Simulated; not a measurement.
# Infrared lines of AgCl

AgCl in the orthorhombic space group Cmcm, a = 3.663 Å, b = 10.629 Å and c = 3.767 Å. The modes were computed with LDA by density-functional perturbation theory on 2 × 2 × 2 wavevectors (a plane-wave cutoff of 420 eV and 10 × 10 × 10 k-points), at the computed lattice constants. Each line is drawn with a width of 6 cm⁻¹, chosen for the plot; the lines are those of transverse modes, and the longitudinal ones of polar modes lie higher.

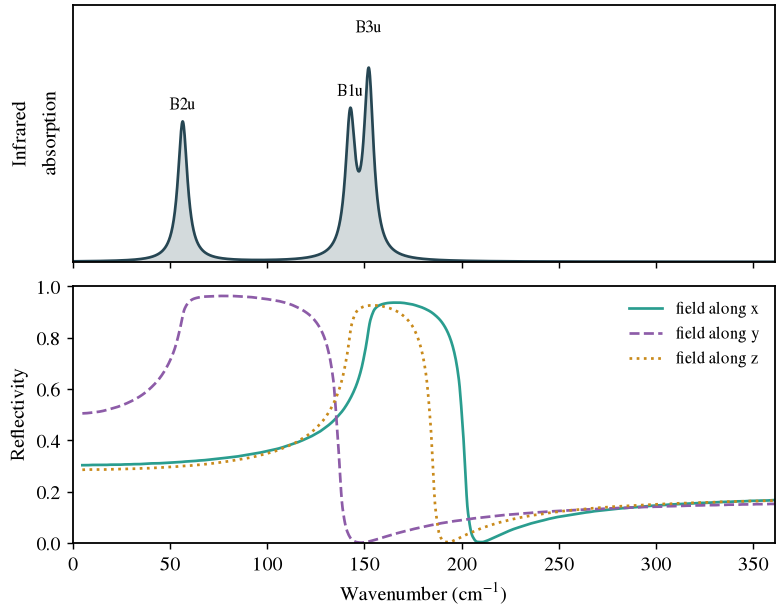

## Questions

1. At which wavenumber is the strongest infrared line?
2. How many lines does the infrared spectrum show, counting those above 3 % of the strongest?

## Answers

1. 152.3 cm⁻¹.
2. Three, although there are 9 optical modes at the zone centre.

| frequency (cm⁻¹) | modes | symmetry | infrared (strongest = 100) |
| --- | --- | --- | --- |
| 35.0 | 1 | B1g | 0 |
| 56.6 | 1 | B2u | 77 |
| 76.0 | 1 | B3g | 0 |
| 90.4 | 1 | Ag | 0 |
| 142.8 | 1 | B1u | 76 |
| 152.3 | 1 | B3u | 100 |
| 158.5 | 1 | B1g | 0 |
| 190.5 | 1 | Ag | 0 |
| 194.4 | 1 | B3g | 0 |

With the field along x more than 80 % of the light is reflected from about 150 to 195 cm⁻¹: the reststrahlen band. The reflectivity treats each mode as an oscillator whose damping is assumed to be 2 % of its frequency. Away from the zone centre this structure has imaginary frequencies with LDA, so it isn't stable at this level.

AgCl normally takes another structure (Fm3̄m).

Measured cost: 12 min on 4 threads of Arm Neoverse V2, shared host (DFPT phonons, LDA, AgCl, 4 atoms, k-mesh 10×10×10, cutoff 420 eV, q-mesh 2×2×2).
